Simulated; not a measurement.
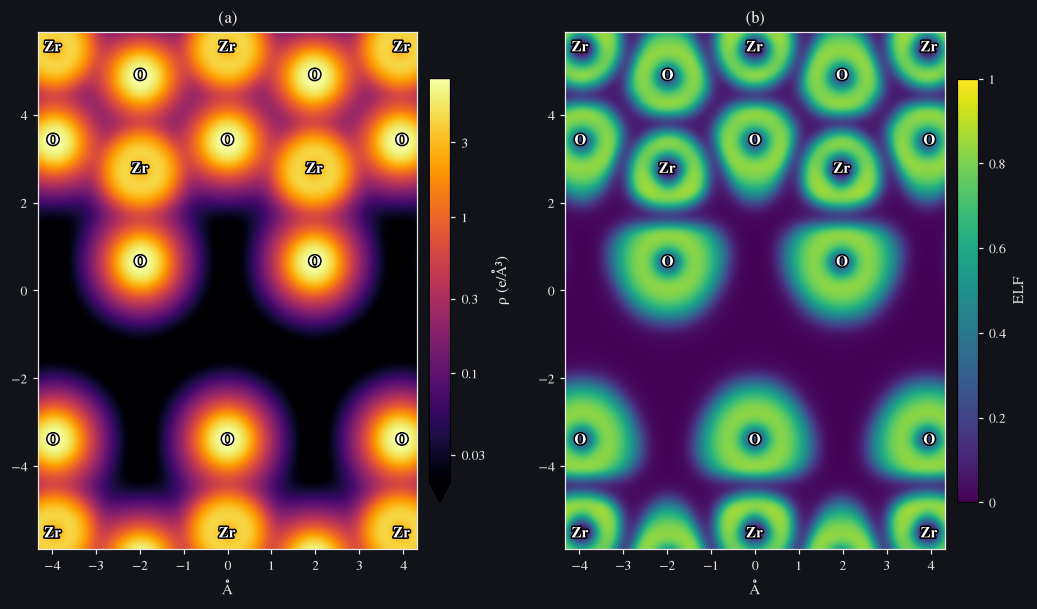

Figure 1: ZrO2. (a) valence pseudo-density; (b) ELF on the (010) plane of the conventional cell.

Space group I4₁/amd; a structure from a database of computed crystals, not necessarily the ambient phase; changed on purpose from its base cell (shift of O3 along [0 0 1], its symmetry partners moved alike: +0.100 A in the relaxed cell; c/a of the conventional cell at fixed volume 2.7855); not relaxed (largest force 1.1 eV/Å); computed pressure about 2 GPa in this cell.

Level of theory: DFT PBE, scalar-relativistic, plane waves, PAW.

The density is the valence pseudo-density of a PAW calculation; it isn't the true density close to the nuclei.

Question: Describe what can be read from this map.

Answer:
- Atoms in the plane: Zr and O.
- Zr–O (2.09 Å): ρ is about 0.69 e/Å³ halfway; the ELF peaks at about 0.85 in the valence shell of O, 0.6 Å from its nucleus, and drops to about 0.20 between the two atoms: no localised pair shows between them.
- Between the atoms the lowest density in this plane is 0.01 e/Å³.
- The features right at Zr lie inside the PAW spheres, where the map follows smoothed inner orbitals and isn't to be read closely.

Question: Does the calculation give a band gap?

Answer: It is gapped, with a Kohn–Sham gap of 4.0 eV on the k-point mesh, an upper bound to the gap of this method.

Time and hardware: the PBE single point behind this (6 atoms in its input) needed 18 s of wall time on 2 threads of Intel Xeon at 2.5 GHz (Skylake/Cascade Lake), with a peak memory of 0.55 GiB. The command was `dft run input.yaml --threads 2 --pin off --max-ram 4096MiB --backend cpu --events-out ev --progress --plain --runs-dir out`. The host was shared, so the time is rough. The program was a development build.
